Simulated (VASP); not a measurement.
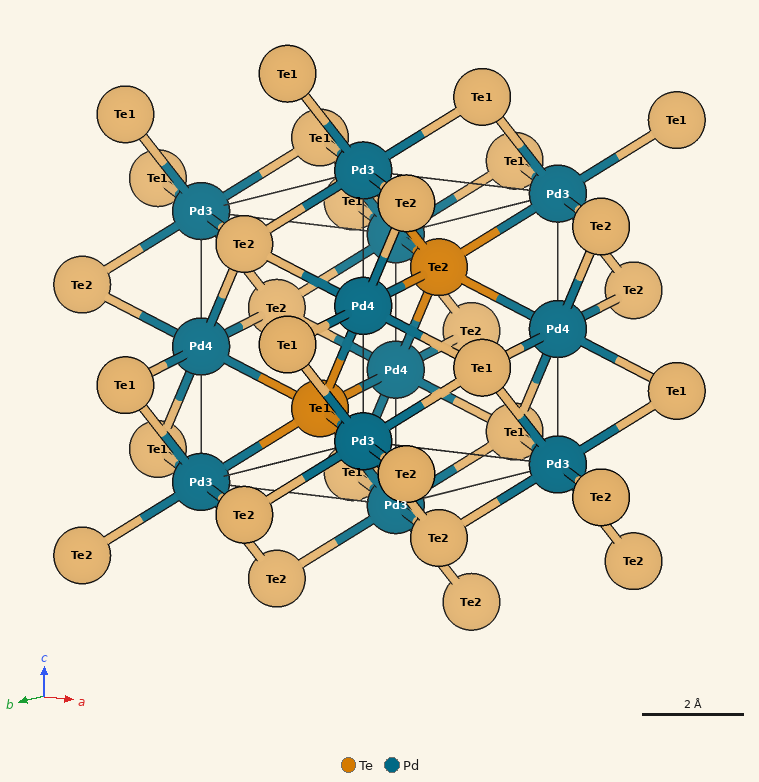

The structure as given in the input (ball-and-stick view of the cell of the calculation, seen at an oblique angle; neighbours outside the cell are drawn fainter; atoms are numbered from 1 in the order of the input).

**Run report: PdTe, geometry relaxation (part 1 of 2)**

- system: PdTe (P6₃/mmc, 4 atoms in the cell)
- method: Kohn-Sham DFT of a periodic cell, PBEsol, VASP PAW PBE potentials, recommended, no spin polarisation (VASP 6.6.1)

The structure derives from an entry of the Crystallography Open Database.

## INCAR
```
PREC     = Accurate       # precision mode
ENCUT    = 600            # plane-wave cutoff, eV
EDIFF    = 1E-6           # SCF threshold, eV
ISMEAR   = 1              # smearing method
SIGMA    = 0.1            # smearing width, eV
LREAL    = F              # projectors in reciprocal space
LASPH    = T              # aspherical terms in the spheres
NELM     = 80             # most SCF steps
ALGO     = Normal         # electronic algorithm
ISIF     = 3              # what is computed and relaxed
LWAVE    = F              # write WAVECAR
LCHARG   = F              # write CHGCAR
GGA      = PS             # functional
IBRION   = 2              # ionic algorithm
NSW      = 90             # ionic steps
EDIFFG   = -0.01          # ionic threshold
KPAR     = 4
```

## KPOINTS
```
Automatic mesh
0
Gamma
  12 12 7
```

## POSCAR
```
TePd
1.0
    4.1521000000      0.0000000000      0.0000000000
   -2.0760500000      3.5958240791      0.0000000000
    0.0000000000      0.0000000000      5.6719000000
Te Pd
2 2
Direct
    0.3333333333      0.6666666667      0.2500000000
    0.6666666667      0.3333333333      0.7500000000
    0.0000000000      0.0000000000      0.0000000000
    0.0000000000      0.0000000000      0.5000000000
```

Machine: 4 threads of Intel Xeon (Emerald Rapids), 450 GiB of memory available, shared host.

Launched with:
```bash
cat potpaw_PBE.64/Te/POTCAR potpaw_PBE.64/Pd/POTCAR > POTCAR
mpirun -np 4 vasp_std > vasp.out
```

## OSZICAR
```
N       E                     dE             d eps       ncg     rms          rms(c)
DAV:   1     0.192195365544E+03    0.19220E+03   -0.15490E+04  3040   0.160E+03
DAV:   2    -0.111168352544E+02   -0.20331E+03   -0.19284E+03  3360   0.293E+02
DAV:   3    -0.206331783156E+02   -0.95163E+01   -0.91127E+01  3596   0.605E+01
DAV:   4    -0.208129071920E+02   -0.17973E+00   -0.17899E+00  3472   0.889E+00
DAV:   5    -0.208167455588E+02   -0.38384E-02   -0.38375E-02  3508   0.133E+00    0.159E+01
DAV:   6    -0.205880858546E+02    0.22866E+00   -0.80328E-01  3276   0.881E+00    0.934E+00
DAV:   7    -0.205426949068E+02    0.45391E-01   -0.33064E-01  3168   0.570E+00    0.262E+00
DAV:   8    -0.205068125261E+02    0.35882E-01   -0.15678E-01  3144   0.417E+00    0.109E+00
DAV:   9    -0.205072073358E+02   -0.39481E-03   -0.60519E-03  3396   0.488E-01    0.761E-01
DAV:  10    -0.205068061931E+02    0.40114E-03   -0.48082E-03  3176   0.604E-01    0.229E-01
DAV:  11    -0.205065277263E+02    0.27847E-03   -0.43721E-04  3220   0.232E-01    0.186E-01
DAV:  12    -0.205064988275E+02    0.28899E-04   -0.12397E-04  3340   0.777E-02    0.498E-02
DAV:  13    -0.205064951248E+02    0.37027E-05   -0.67068E-06  3320   0.194E-02    0.133E-02
DAV:  14    -0.205064935229E+02    0.16019E-05   -0.33570E-06  2452   0.181E-02    0.573E-03
DAV:  15    -0.205064933287E+02    0.19421E-06   -0.11132E-06  1592   0.843E-03
   1 F= -.20506493E+02 E0= -.20506492E+02  d E =-.205065E+02
       N       E                     dE             d eps       ncg     rms          rms(c)
DAV:   1    -0.205897546822E+02   -0.83261E-01   -0.16008E+00  3100   0.115E+01    0.204E+00
DAV:   2    -0.205236655586E+02    0.66089E-01   -0.43185E-01  3136   0.689E+00    0.857E-01
DAV:   3    -0.205099517679E+02    0.13714E-01   -0.34894E-02  3128   0.215E+00    0.455E-01
DAV:   4    -0.205081662000E+02    0.17856E-02   -0.56745E-03  3196   0.372E-01    0.170E-01
DAV:   5    -0.205076585788E+02    0.50762E-03   -0.18074E-03  3404   0.309E-01    0.157E-01
DAV:   6    -0.205077020443E+02   -0.43465E-04   -0.20625E-04  3324   0.121E-01    0.972E-02
DAV:   7    -0.205076841123E+02    0.17932E-04   -0.29117E-05  3168   0.569E-02    0.744E-02
DAV:   8    -0.205076824639E+02    0.16484E-05   -0.69903E-06  3320   0.150E-02    0.132E-02
DAV:   9    -0.205076821614E+02    0.30244E-06   -0.42901E-07  1576   0.633E-03
   2 F= -.20507682E+02 E0= -.20507731E+02  d E =-.118883E-02
       N       E                     dE             d eps       ncg     rms          rms(c)
DAV:   1    -0.205240405152E+02   -0.16358E-01   -0.29023E-01  3108   0.492E+00    0.853E-01
DAV:   2    -0.205119736256E+02    0.12067E-01   -0.75324E-02  3136   0.295E+00    0.373E-01
DAV:   3    -0.205096632607E+02    0.23104E-02   -0.59097E-03  3132   0.872E-01    0.200E-01
DAV:   4    -0.205093292509E+02    0.33401E-03   -0.92214E-04  3192   0.151E-01    0.801E-02
DAV:   5    -0.205092310706E+02    0.98180E-04   -0.33020E-04  3412   0.128E-01    0.678E-02
DAV:   6    -0.205092325432E+02   -0.14726E-05   -0.31537E-05  3312   0.493E-02    0.449E-02
DAV:   7    -0.205092309119E+02    0.16313E-05   -0.23251E-06  2228   0.168E-02    0.280E-02
DAV:   8    -0.205092308451E+02    0.66835E-07   -0.13986E-06  1612   0.748E-03
   3 F= -.20509231E+02 E0= -.20509257E+02  d E =-.273752E-02
       N       E                     dE             d eps       ncg     rms          rms(c)
DAV:   1    -0.205132711374E+02   -0.40402E-02   -0.15972E-01  3112   0.289E+00    0.309E-01
DAV:   2    -0.205109872818E+02    0.22839E-02   -0.57668E-03  3400   0.789E-01    0.165E-01
DAV:   3    -0.205104390349E+02    0.54825E-03   -0.10252E-03  3304   0.322E-01    0.869E-02
DAV:   4    -0.205102632600E+02    0.17577E-03   -0.30613E-04  3260   0.136E-01    0.275E-02
DAV:   5    -0.205102607591E+02    0.25009E-05   -0.27000E-05  3616   0.387E-02    0.182E-02
DAV:   6    -0.205102603427E+02    0.41637E-06   -0.20826E-06  2164   0.120E-02
   4 F= -.20510260E+02 E0= -.20510305E+02  d E =-.102950E-02
       N       E                     dE             d eps       ncg     rms          rms(c)
DAV:   1    -0.205120201751E+02   -0.17594E-02   -0.86447E-02  3116   0.213E+00    0.227E-01
DAV:   2    -0.205107836845E+02    0.12365E-02   -0.30878E-03  3400   0.576E-01    0.121E-01
DAV:   3    -0.205104851541E+02    0.29853E-03   -0.55759E-04  3300   0.238E-01    0.640E-02
DAV:   4    -0.205103897761E+02    0.95378E-04   -0.16656E-04  3256   0.101E-01    0.203E-02
DAV:   5    -0.205103884857E+02    0.12904E-05   -0.14667E-05  3612   0.285E-02    0.134E-02
DAV:   6    -0.205103882202E+02    0.26544E-06   -0.10969E-06  1672   0.876E-03
   5 F= -.20510388E+02 E0= -.20510447E+02  d E =-.115738E-02
```

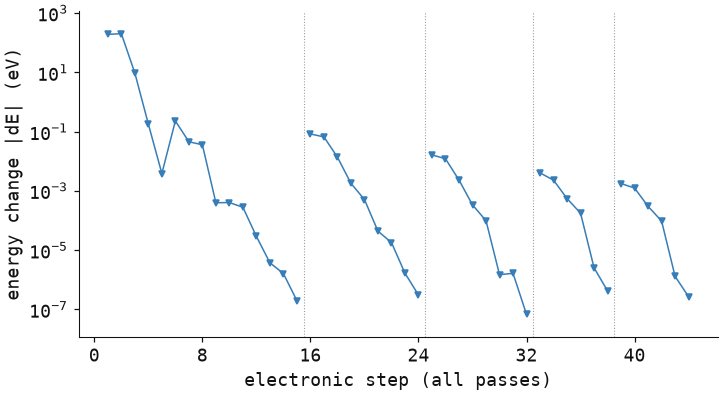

Convergence of the self-consistent field: energy change |dE| against the electronic step. Each stretch between dotted lines is the SCF of one geometry step of a relaxation. The 5 ionic steps take 6 to 15 electronic steps each. The density is held fixed in the first few steps, and dE rises again when its update begins.

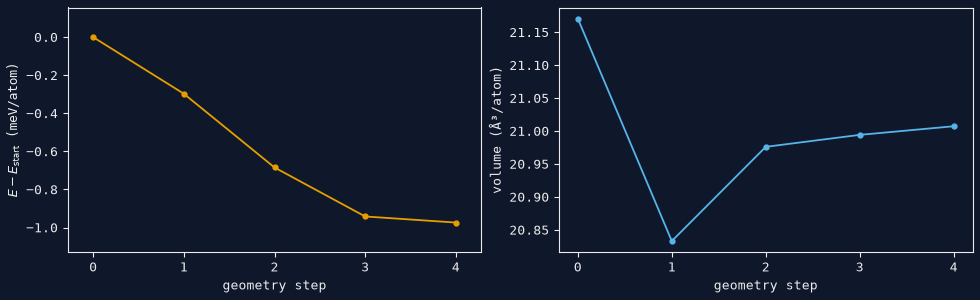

Progress of the relaxation, step by step (steps are counted from 0).

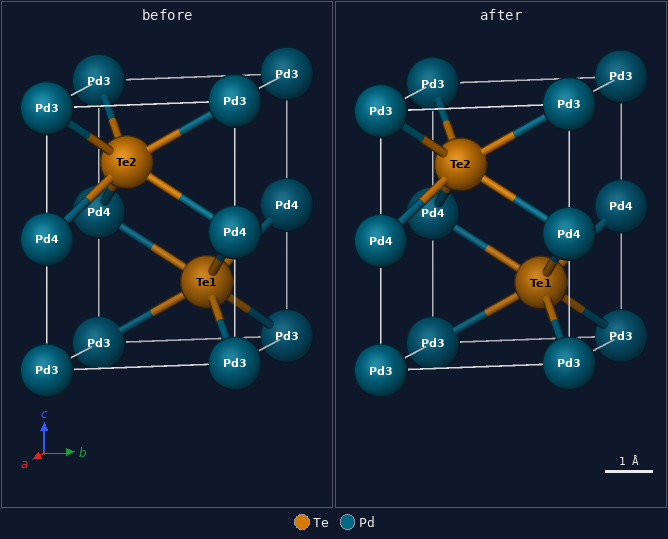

Before (left) and after (right) the relaxation, at one scale (ball-and-stick view of the cell of the calculation, seen slightly off an axis). The energy falls by 1.0 meV per atom in 4 geometry steps. All forces vanish by symmetry, so only the cell relaxes. The atoms keep their places relative to the cell (all moves are under 0.005 Å). The drawn cell changes as follows: a = b 4.152 → 4.160 Å (+0.2 %), c 5.672 → 5.608 Å (−1.1 %); the volume changes by −0.8 %. Among the contacts that change: Te1–Pd3 2.785 → 2.781 Å. The space group stays P6_3/mmc (No. 194). (Atoms are counted from 1 in the order of the input.)

## Parts of OUTCAR
```
PREC = Accurate
   ENCUT = 600
   EDIFF = 1E-6
   ISMEAR = 1
   LREAL = F
   LASPH = T
   NELM = 80
   ISIF = 3
   GGA = PS
   IBRION = 2
   NSW = 90
   EDIFFG = -0.01

 ion  position               nearest neighbor table
   1  0.333  0.667  0.250-   3 2.79   4 2.79   3 2.79   4 2.79   3 2.79   4 2.79
   2  0.667  0.333  0.750-   3 2.79   4 2.79   3 2.79   4 2.79   3 2.79   4 2.79
   3  0.000  0.000  0.000-   1 2.79   2 2.79   2 2.79   1 2.79   2 2.79   1 2.79   4 2.84   4 2.84

   4  0.000  0.000  0.500-   1 2.79   2 2.79   2 2.79   1 2.79   2 2.79   1 2.79   3 2.84   3 2.84

  LATTYP: Found a hexagonal cell.
 ALAT       =     4.1521000000
 C/A-ratio  =     1.3660316466

  Lattice vectors:

 A1 = (   4.1521000000,   0.0000000000,   0.0000000000)
 A2 = (  -2.0760500000,   3.5958240791,   0.0000000000)
 A3 = (   0.0000000000,   0.0000000000,   5.6719000000)

Analysis of symmetry for initial positions (statically):
=====================================================================
 Subroutine PRICEL returns:
 Original cell was already a primitive cell.

 Routine SETGRP: Setting up the symmetry group for a
 hexagonal supercell.

 Subroutine GETGRP returns: Found 24 space group operations
 (whereof 12 operations were pure point group operations)
 out of a pool of 24 trial point group operations.

The static configuration has the point symmetry D_3d.
 The point group associated with its full space group is D_6h.

Analysis of symmetry for dynamics (positions and initial velocities):
=====================================================================
 Subroutine PRICEL returns:
 Original cell was already a primitive cell.

 Routine SETGRP: Setting up the symmetry group for a
 hexagonal supercell.

 Subroutine GETGRP returns: Found 24 space group operations
 (whereof 12 operations were pure point group operations)
 out of a pool of 24 trial point group operations.

The dynamic configuration has the point symmetry D_3d.
 The point group associated with its full space group is D_6h.

 Subroutine INISYM returns: Found 24 space group operations
 (whereof 12 operations are pure point group operations),
 and found     1 'primitive' translations

----------------------------------------------------------------------------------------

                                     Primitive cell

  volume of cell :      84.6827

  direct lattice vectors                    reciprocal lattice vectors
     4.152100000  0.000000000  0.000000000     0.240841984  0.139050184  0.000000000
    -2.076050000  3.595824079  0.000000000     0.000000000  0.278100368  0.000000000
     0.000000000  0.000000000  5.671900000     0.000000000  0.000000000  0.176307763

  length of vectors
     4.152100000  4.152100000  5.671900000     0.278100368  0.278100368  0.176307763

  position of ions in fractional coordinates (direct lattice)
     0.333333333  0.666666667  0.250000000
     0.666666667  0.333333333  0.750000000
     0.000000000  0.000000000  0.000000000
     0.000000000  0.000000000  0.500000000

  ion indices of the primitive-cell ions
   primitive index   ion index
                 1           1
                 2           2
                 3           3
                 4           4

----------------------------------------------------------------------------------------

 KPOINTS: Automatic mesh

Automatic generation of k-mesh.
 Grid dimensions read from file:
 generate k-points for:   12   12    7

 Generating k-lattice:

  Cartesian coordinates                     Fractional coordinates (reciprocal lattice)
     0.020070165  0.011587515  0.000000000     0.083333333  0.000000000  0.000000000
     0.000000000  0.023175031  0.000000000     0.000000000  0.083333333  0.000000000
     0.000000000  0.000000000  0.025186823     0.000000000  0.000000000  0.142857143

  Length of vectors
     0.023175031  0.023175031  0.025186823

  Shift w.r.t. Gamma in fractional coordinates (k-lattice)
     0.000000000  0.000000000  0.000000000

 Subroutine IBZKPT returns following result:
 ===========================================

 Found     76 irreducible k-points:

 Following reciprocal coordinates:
            Coordinates               Weight
  0.000000  0.000000  0.000000      1.000000
  0.083333  0.000000  0.000000      6.000000
  0.166667  0.000000  0.000000      6.000000
  0.250000  0.000000  0.000000      6.000000
  0.333333  0.000000  0.000000      6.000000
  0.416667  0.000000  0.000000      6.000000
  0.500000  0.000000  0.000000      3.000000
  0.083333  0.083333  0.000000      6.000000
  0.166667  0.083333  0.000000     12.000000
  0.250000  0.083333  0.000000     12.000000
  0.333333  0.083333  0.000000     12.000000
  0.416667  0.083333  0.000000     12.000000
  0.166667  0.166667  0.000000      6.000000
  0.250000  0.166667  0.000000     12.000000
  0.333333  0.166667  0.000000     12.000000
  0.416667  0.166667  0.000000      6.000000
  0.250000  0.250000  0.000000      6.000000
  0.333333  0.250000  0.000000     12.000000
  0.333333  0.333333  0.000000      2.000000
  0.000000  0.000000  0.142857      2.000000
  0.083333  0.000000  0.142857     12.000000
  0.166667  0.000000  0.142857     12.000000
  0.250000  0.000000  0.142857     12.000000
  0.333333  0.000000  0.142857     12.000000
 [... further k-points ...]
   k-points           NKPTS =     76   k-points in BZ     NKDIM =     76   number of bands    NBANDS=     20
   number of dos      NEDOS =    301   number of ions     NIONS =      4
   total plane-waves  NPLWV =  62208
   dimension x,y,z NGX =    36 NGY =   36 NGZ =   48
   dimension x,y,z NGXF=    72 NGYF=   72 NGZF=   96
   ions per type =               2   2
   NGX,Y,Z   is equivalent  to a cutoff of  14.41, 14.41, 14.07 a.u.
   NGXF,Y,Z  is equivalent  to a cutoff of  28.83, 28.83, 28.14 a.u.
 SYSTEM =  unknown system
   PREC   = accura    normal or accurate (medium, high low for compatibility)
   ISTART =      0    job   : 0-new  1-cont  2-samecut
   ICHARG =      2    charge: 1-file 2-atom 10-const
   ISPIN  =      1    spin polarized calculation?
   LNONCOLLINEAR =      F non collinear calculations
   LSORBIT =      F    spin-orbit coupling
   LASPH  =      T    aspherical Exc in radial PAW
   ENCUT  =  600.0 eV  44.10 Ry    6.64 a.u.   8.29  8.29 11.33*2*pi/ulx,y,z
   NELM   =     80;   NELMIN=  2; NELMDL= -5     # of ELM steps
   EDIFF  = 0.1E-05   stopping-criterion for ELM
   LREAL  =      F    real-space projection
   EDIFFG = -.1E-01   stopping-criterion for IOM
   NSW    =     90    number of steps for IOM
   IBRION =      2    ionic relax: 0-MD 1-quasi-New 2-CG
   NFREE  =      1    steps in history (QN), initial steepest desc. (CG)
   ISIF   =      3    stress and relaxation
   ISYM   =      2    0-nonsym 1-usesym 2-fastsym
   POTIM  = 0.5000    time-step for ionic-motion
   TEBEG  =    0.0;   TEEND  =   0.0 temperature during run
   PSTRESS=    0.0 pullay stress
   NELECT =      32.0000    total number of electrons
   NUPDOWN=      -1.0000    fix difference up-down
   EMIN   =  10.00;   EMAX   =-10.00  energy-range for DOS
   EFERMI =   0.00;   METHOD = LEGACY
   ISMEAR =     1;   SIGMA  =   0.10  broadening in eV -4-tet -1-fermi 0-gaus
   EFERMI_NEDOS =   21; number of points for ismear=-14 and -15
   IALGO  =     38    algorithm
   IMIX   =      4    mixing-type and parameters
     AMIX     =   0.40;   BMIX     =  1.00
     AMIX_MAG =   1.60;   BMIX_MAG =  1.00
  volume/ion in A,a.u.               =      21.17       142.87
  Fermi-wavevector in a.u.,A,eV,Ry     =   1.183568  2.236619 19.059494  1.400833
  Thomas-Fermi vector in A             =   2.319800
   LORBIT       =      0    0 simple, 1 ext, 2 COOP (PROOUT), +10 PAW based schemes
   GGA     = PS    functional components
   LHFCALC =     F    Hartree Fock is set to
   AEXX    =    0.0000 exact exchange contribution
   IVDW    =     0    specifies the selected vdW correction
   LEPSILON=     F    determine dielectric tensor
   LRPA    =     F    only Hartree local field effects (RPA)
 conjugate gradient relaxation of ions
 non-spin polarized calculation
 Methfessel and Paxton  Order N= 1 SIGMA  =   0.10
  energy-cutoff  :      600.00
  volume of cell :       84.68
 maximum number of plane-waves:      2848
 NGX is ok and might be reduce to    36
   NGX = 17   NGY = 17   NGZ = 23

--------------------------------------- Ionic step        1  -------------------------------------------

 number of electron      32.0000003 magnetization

 Free energy of the ion-electron system (eV)
  ---------------------------------------------------
  ext. energy  EPLUGINS =         0.00000000
  ---------------------------------------------------
  free energy    TOTEN  =       -20.50649333 eV

  energy without entropy =      -20.50648903  energy(sigma->0) =      -20.50649190

------------------------ aborting loop because EDIFF is reached ----------------------------------------
```

Time and hardware: the PBEsol cell relaxation behind this (4 atoms in its input) took 80 s on 4 MPI ranks of Intel Xeon Platinum 8559C (Emerald Rapids). The machine was shared with other jobs, which can slow a run.
